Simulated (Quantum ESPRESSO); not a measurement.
## GaP (F-43m): modes at Γ and the response to a field

Aim: the zone-centre modes of GaP (F-43m).

Main program and level: Quantum ESPRESSO 7.5; DFT LDA, scalar-relativistic, plane waves, GBRV ultrasoft pseudopotentials.

The experiments to compare with:

For GaP, zinc blende (literature value (Ref. 21), 300 K), “Temperature dependence of the optical phonon reflection band in GaP” (2021, arxiv:2105.06662) quotes earlier work: Raman mode (TO at Gamma) 367.3 cm⁻¹; infrared mode (TO at Gamma) 366.3 ± 0.3 cm⁻¹.

This is a report of a sequence of runs, with most program output left out.

## (1) Starting point

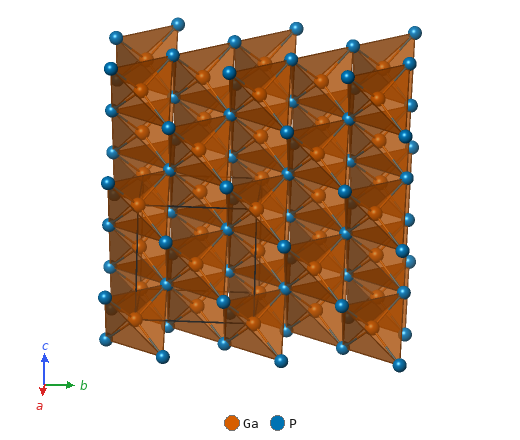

The starting structure, seen slightly off an axis (gallium orange, phosphorus blue). 1×2×2 cells are drawn. This picture shows the conventional cell, with its axes. Some periodic images of atoms are drawn too.

Coordinates:

```cif
data_structure
_symmetry_space_group_name_H-M 'F-43m'
_symmetry_Int_Tables_number 216
_cell_length_a 5.4505
_cell_length_b 5.4505
_cell_length_c 5.4505
_cell_angle_alpha 90.000
_cell_angle_beta 90.000
_cell_angle_gamma 90.000
_cell_volume 161.92
loop_
_atom_site_label
_atom_site_type_symbol
_atom_site_symmetry_multiplicity
_atom_site_Wyckoff_symbol
_atom_site_fract_x
_atom_site_fract_y
_atom_site_fract_z
_atom_site_occupancy
Ga1 Ga 4 a 0.00000 0.00000 0.00000 1
P1 P 4 d 0.25000 0.25000 0.75000 1
```

## (2) A probe with smearing

Before anything dear is run, a loose run with smearing shows whether this is a metal and how far the cell is from rest.

probe.in

```
&control
   calculation = 'scf'
   prefix = 'x'
   outdir = './tmp'
   pseudo_dir = './pseudo'
   tprnfor = .true.
   tstress = .true.
   verbosity = 'high'
/
&system
   ibrav = 0
   nat = 2
   ntyp = 2
   ecutwfc = 55.0
   ecutrho = 440.0
   occupations = 'smearing'
   smearing = 'gaussian'
   degauss = 0.01
/
&electrons
   conv_thr = 1.0d-07
   mixing_beta = 0.7
   electron_maxstep = 100
/
ATOMIC_SPECIES
 Ga     69.7230  Ga.upf
 P      30.9738  P.upf
CELL_PARAMETERS angstrom
    -2.725250000    0.000000000    2.725250000
     0.000000000    2.725250000    2.725250000
    -2.725250000    2.725250000    0.000000000
ATOMIC_POSITIONS crystal
 Ga     0.000000000   0.000000000   0.000000000
 P      0.250000000   0.250000000   0.250000000
K_POINTS automatic
 6 6 6 0 0 0
```

Started as:

```console
$ OMP_NUM_THREADS=1 mpirun -n 4 pw.x -nk 4 -in probe.in > probe.out
```

Wall time 6 s (4 MPI ranks of Intel Xeon Platinum 8375C at 2.90GHz (Ice Lake), shared host).

Numbers from this step:

- volume per atom: 20.24 Å³
- pressure: -3.183 GPa
- gap on the k-mesh: 1.492 eV

A gap of 1.5 eV opens on this mesh, so the crystal is taken as an insulator; the start stands at -3.2 GPa.

## (3) Relaxation

The relaxation runs at a cutoff a fifth above that of the response, since stress converges more slowly with the basis than frequencies do. Forces and stress are brought to rest with tight thresholds.

relax.in

```
&control
   calculation = 'vc-relax'
   prefix = 'x'
   outdir = './tmp'
   pseudo_dir = './pseudo'
   tprnfor = .true.
   tstress = .true.
   forc_conv_thr = 2.0d-05
   etot_conv_thr = 1.0d-07
   nstep = 40
/
&system
   ibrav = 0
   nat = 2
   ntyp = 2
   ecutwfc = 66
   ecutrho = 528.0
   occupations = 'fixed'
   nbnd = 14
/
&electrons
   conv_thr = 1.0d-11
   mixing_beta = 0.7
   electron_maxstep = 100
/
&ions
/
&cell
   press_conv_thr = 0.2
/
ATOMIC_SPECIES
 Ga     69.7230  Ga.upf
 P      30.9738  P.upf
CELL_PARAMETERS angstrom
    -2.725250000    0.000000000    2.725250000
     0.000000000    2.725250000    2.725250000
    -2.725250000    2.725250000    0.000000000
ATOMIC_POSITIONS crystal
 Ga     0.000000000   0.000000000   0.000000000
 P      0.250000000   0.250000000   0.250000000
K_POINTS automatic
 8 8 8 0 0 0
```

Started as:

```console
$ OMP_NUM_THREADS=1 mpirun -n 4 pw.x -nk 4 -in relax.in > relax.out
```

It took 65 s on 4 MPI ranks.

The steps of the relaxation:

```
step  energy less that of the first step (eV)  largest force (eV/Å)  pressure (GPa)  volume (Å³)
   1                                   0.0000                0.0000           -2.87        40.48
   2                                  -0.0084                0.0000           -1.70        39.89
   3                                  -0.0125                0.0000            0.12        39.06
   4                                  -0.0125                0.0000           -0.01        39.11
   5                                  -0.0125                0.0000            0.00        39.11
   6                                  -0.0105                0.0000            0.02        39.11
```

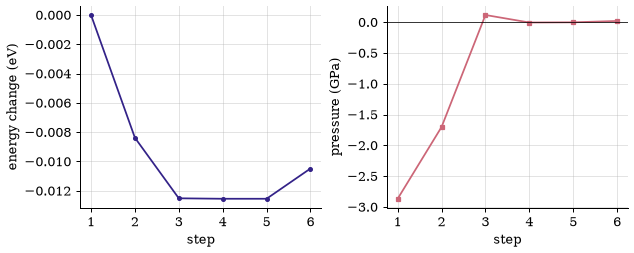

Energy and pressure along the relaxation.

```
conventional cell, symmetrised  before  after  change
                         a (Å)   5.451  5.388  -1.1 %
                         b (Å)   5.451  5.388  -1.1 %
                         c (Å)   5.451  5.388  -1.1 %
              volume (Å³/atom)   20.24  19.56  -3.4 %
```

The relaxed structure:

```cif
data_structure
_symmetry_space_group_name_H-M 'P 1'
_symmetry_Int_Tables_number 1
_cell_length_a 3.8102
_cell_length_b 3.8102
_cell_length_c 3.8102
_cell_angle_alpha 60.000
_cell_angle_beta 60.000
_cell_angle_gamma 60.000
_cell_volume 39.11
loop_
_atom_site_label
_atom_site_type_symbol
_atom_site_fract_x
_atom_site_fract_y
_atom_site_fract_z
_atom_site_occupancy
Ga1 Ga 0.00000 0.00000 0.00000 1
P2 P 0.25000 0.25000 0.25000 1
```

The last row of the table of steps is pw.x's closing run on a basis chosen anew for the final cell, so its energy can jump.

This step gave:

```
volume per atom   : 19.56 Å³
pressure          : 0.02 GPa
gap on the k-mesh : 1.428 eV
```

The volume changes by -3.4 % from the cell with which this run began.

## (4) Ground state

Perturbation theory inherits every error of the wavefunctions, so the threshold is set near the limit of the arithmetic. With a gap, occupations are fixed, which also allows the response to an electric field.

scf.in

```
&control
   calculation = 'scf'
   prefix = 'x'
   outdir = './tmp'
   pseudo_dir = './pseudo'
   tprnfor = .true.
   tstress = .true.
/
&system
   ibrav = 0
   nat = 2
   ntyp = 2
   ecutwfc = 55.0
   ecutrho = 440.0
   occupations = 'fixed'
   nbnd = 14
/
&electrons
   conv_thr = 1.0d-12
   mixing_beta = 0.7
   electron_maxstep = 100
/
ATOMIC_SPECIES
 Ga     69.7230  Ga.upf
 P      30.9738  P.upf
CELL_PARAMETERS angstrom
    -2.694213159    0.000000000    2.694213159
     0.000000000    2.694213159    2.694213159
    -2.694213159    2.694213159    0.000000000
ATOMIC_POSITIONS crystal
 Ga     0.000000000   0.000000000   0.000000000
 P      0.250000000   0.250000000   0.250000000
K_POINTS automatic
 8 8 8 0 0 0
```

Started as:

```console
$ OMP_NUM_THREADS=1 mpirun -n 4 pw.x -nk 4 -in scf.in > scf.out
```

The job ended after 10 s (4 MPI ranks).

Numbers from this step:

* pressure: 0.2080 GPa
* gap on the k-mesh: 1.429 eV

The cell stands at 0.21 GPa, close enough for stiff modes, while soft ones can move.

## (5) Zone-centre response

At q = 0 one unit cell holds all displacements; symmetry groups them into irreducible representations that are solved one by one. The response to a field gives ε∞ and the Born charges, which polar modes need.

ph.in

```
phonons
&inputph
   prefix = 'x'
   outdir = './tmp'
   fildyn = 'g.dyn'
   tr2_ph = 1.0d-18
   epsil = .true.
/
0.000000000000 0.000000000000 0.000000000000
```

Started as:

```console
$ OMP_NUM_THREADS=1 mpirun -n 4 ph.x -nk 4 -in ph.in > ph.out
```

It took 2.3 min on 4 MPI ranks; 9.1 min of CPU time.

Read from the output:

```yaml
miss_of_the_charge_sum_rule: 0.1266 e
largest_acoustic_frequency_at_the_zone_centre_before_the_sum_rule: -6.12 cm⁻¹
highest_optical_zone_centre_mode_no_lo_to_term: 365.8 cm⁻¹
lowest_optical_zone_centre_mode: 365.8 cm⁻¹
mean_high_frequency_dielectric_constant: 11.56
largest_born_charge_in_size_third_of_the_trace: 2.169 e
```

Born charge (rows field, columns displacement), before the sum rule (e), principal values of the symmetric part by kind of site:

```
atom  atoms with these values    low  middle   high   mean
 Ga1                        1   2.04    2.04   2.04   2.04
  P2                        1  -2.17   -2.17  -2.17  -2.17
```

In full for P2:

```
-2.17  0.00  0.00
 0.00 -2.17  0.00
 0.00  0.00 -2.17
```

High-frequency dielectric tensor:

```
11.56  0.00  0.00
 0.00 11.56  0.00
 0.00  0.00 11.56
```

The acoustic modes at Γ come out as far as 6.1 cm⁻¹ from zero, where they should vanish, a small numerical error; the Born charges miss their sum rule by 0.13 e, too much: mesh or cutoff is short for the field response.

## (6) Modes with the sum rule

A rigid shift of the crystal must cost nothing, but grids and finite bases break this; the acoustic sum rule is imposed before the matrix is diagonalised again. With Born charges the intensities follow, and the static dielectric tensor.

dynmat.in

```
&input
   fildyn = 'g.dyn'
   asr = 'simple'
   fileig = 'dynmat.eig'
   lperm = .true.
/
```

Started as:

```console
$ dynmat.x -in dynmat.in > dynmat.out
```

Run time: 0.56 s. Hardware: 1 thread.

Read from the output:

* highest optical zone-centre mode (no LO-TO term): 365.9 cm⁻¹
* lowest optical zone-centre mode: 365.9 cm⁻¹
* mean static dielectric constant: 13.50

Unit eigenvectors of the mass-weighted matrix after the sum rule; no LO-TO term. The modes at Γ (shares of kinetic energy by element, %):

```
mode  frequency (cm⁻¹)  symmetry  Ga %  P %
   1               0.0  acoustic    69   31
   2               0.0  acoustic    69   31
   3               0.0  acoustic    69   31
   4             365.9        T2    31   69
   5             365.9        T2    31   69
   6             365.9        T2    31   69
```

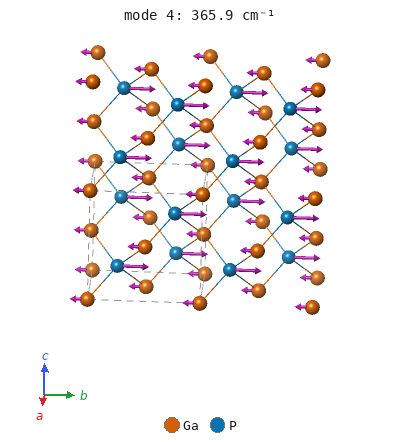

Displacement patterns of mode 4 at Γ; arrows are exaggerated. Bonds to atoms that aren't drawn are left out. 1×2×2 conventional cells are drawn. Some periodic images of atoms are drawn too.

Degenerate modes summed, no LO-TO term. Lines of the infrared spectrum (strongest = 100):

```
position (cm⁻¹)  lines merged  label  IR intensity, relative
            366             3     T2                     100
```

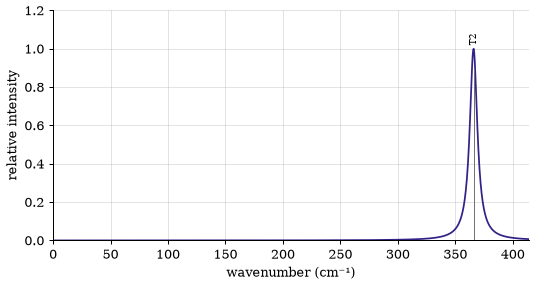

The infrared spectrum, broadened with Lorentzians of width 8 cm⁻¹; bars mark the lines.

Static dielectric tensor (ions relaxed, fixed cell):

```
13.50  0.00  0.00
 0.00 13.50  0.00
 0.00  0.00 13.50
```

The rule moves no optical mode by more than 0.1 cm⁻¹.

## (7) Modes along a direction of q (1 0 0)

A longitudinal polar mode sets up a macroscopic field that stiffens it; the term hangs on the direction from which q goes to zero.

dynmat.in

```
&input
   fildyn = 'g.dyn'
   asr = 'simple'
   fileig = 'dynmat.eig'
   q(1) = 1.0
   q(2) = 0.0
   q(3) = 0.0
/
```

Started as:

```console
$ dynmat.x -in dynmat.in > dynmat.out
```

The job ended after 0.56 s (1 thread).

Read from the output:

- highest mode moved by the LO-TO term: 395.4 cm⁻¹

Zone-centre frequencies as printed; negative means imaginary. Modes:

```
mode  frequency (cm⁻¹)
   1                 0
   2                 0
   3                 0
   4             365.9
   5             365.9
   6             395.4
```

The field moves one mode, from 366 to 395 cm⁻¹; the others stay.

## (8) Self-consistent run for the response, volume × 0.94

Bonds stiffen under compression, so frequencies follow the volume; the atoms are not relaxed anew.

Edit scf.in of step 4 so:

```diff
@@ -26,5 +26,5 @@
 CELL_PARAMETERS angstrom
-    -2.694213159    0.000000000    2.694213159
-     0.000000000    2.694213159    2.694213159
-    -2.694213159    2.694213159    0.000000000
+    -2.639213784    0.000000000    2.639213784
+     0.000000000    2.639213784    2.639213784
+    -2.639213784    2.639213784    0.000000000
 ATOMIC_POSITIONS crystal
```

Started as:

```console
$ OMP_NUM_THREADS=1 mpirun -n 4 pw.x -nk 4 -in scf.in > scf.out
```

Run time: 9 s. Hardware: 4 MPI ranks; 35 s of CPU time.

Numbers from this step:

* volume per atom: 18.38 Å³
* pressure: 6.658 GPa
* gap on the k-mesh: 1.293 eV

## (9) Linear response at Γ, volume × 0.94

It starts from a fresh copy of the ground state of step 8.

Edit ph.in of step 5 so:

```diff
@@ -4,3 +4,3 @@
    outdir = './tmp'
-   fildyn = 'g.dyn'
+   fildyn = 's.dyn'
    tr2_ph = 1.0d-18
```

Started as:

```console
$ OMP_NUM_THREADS=1 mpirun -n 4 ph.x -nk 4 -in ph.in > ph.out
```

Elapsed: 2.2 min, on 4 MPI ranks; 8.7 min of CPU time.

Numbers from this step:

* miss of the charge sum rule: 0.1200 e
* largest acoustic frequency at the zone centre before the sum rule: -8.62 cm⁻¹
* highest optical zone-centre mode (no LO-TO term): 394.2 cm⁻¹
* lowest optical zone-centre mode: 394.2 cm⁻¹
* mean high-frequency dielectric constant: 11.00
* largest Born charge in size (third of the trace): 2.059 e

Born charge (rows field, columns displacement), before the sum rule (e), principal values of the symmetric part by kind of site:

```
atom  atoms with these values    low  middle   high   mean
 Ga1                        1   1.94    1.94   1.94   1.94
  P2                        1  -2.06   -2.06  -2.06  -2.06
```

In full for P2:

```
-2.06  0.00  0.00
 0.00 -2.06  0.00
 0.00  0.00 -2.06
```

High-frequency dielectric tensor:

```
11.00  0.00  0.00
 0.00 11.00  0.00
 0.00  0.00 11.00
```

The highest optical mode without the LO-TO term lies at 394.2 cm⁻¹.

## (10) Self-consistent run for the response, volume × 0.97

Edit scf.in of step 8 so:

```diff
@@ -26,5 +26,5 @@
 CELL_PARAMETERS angstrom
-    -2.639213784    0.000000000    2.639213784
-     0.000000000    2.639213784    2.639213784
-    -2.639213784    2.639213784    0.000000000
+    -2.666997024    0.000000000    2.666997024
+     0.000000000    2.666997024    2.666997024
+    -2.666997024    2.666997024    0.000000000
 ATOMIC_POSITIONS crystal
```

Started as:

```console
$ OMP_NUM_THREADS=1 mpirun -n 4 pw.x -nk 4 -in scf.in > scf.out
```

Elapsed: 8 s, on 4 MPI ranks; 31 s of CPU time.

Numbers from this step:

```
volume per atom   : 18.97 Å³
pressure          : 3.17 GPa
gap on the k-mesh : 1.363 eV
```

## (11) Linear response at Γ, volume × 0.97

It starts from a fresh copy of the ground state of step 10.

ph.in is that of step 9.

Started as:

```console
$ OMP_NUM_THREADS=1 mpirun -n 4 ph.x -nk 4 -in ph.in > ph.out
```

Wall time 2.2 min (4 MPI ranks); 8.7 min of CPU time.

This step gave:

```
miss of the charge sum rule                                       : 0.1227 e
largest acoustic frequency at the zone centre before the sum rule : -8.54 cm⁻¹
highest optical zone-centre mode (no LO-TO term)                  : 379.6 cm⁻¹
lowest optical zone-centre mode                                   : 379.6 cm⁻¹
mean high-frequency dielectric constant                           : 11.24
largest Born charge in size (third of the trace)                  : 2.114 e
```

Born charge (rows field, columns displacement), before the sum rule (e), principal values of the symmetric part by kind of site:

```
atom  atoms with these values    low  middle   high   mean
 Ga1                        1   1.99    1.99   1.99   1.99
  P2                        1  -2.11   -2.11  -2.11  -2.11
```

In full for Ga1:

```
1.99 0.00 0.00
0.00 1.99 0.00
0.00 0.00 1.99
```

The highest optical mode without the LO-TO term lies at 379.6 cm⁻¹, -14.7 from the run before.

(Continued in part 2 of 2.)

[Host names and launcher messages were left out of these logs when they were recorded.]

[Logs are printed without paths, hosts, clocks, repeated set-up lines and the standing remarks that a program may print on its own settings, such as how far it seeks lower states.]

[Hosts, paths, dates, database ids (printed as entryN), source tags and the programs' standing remarks are cut or masked in the printed files.]
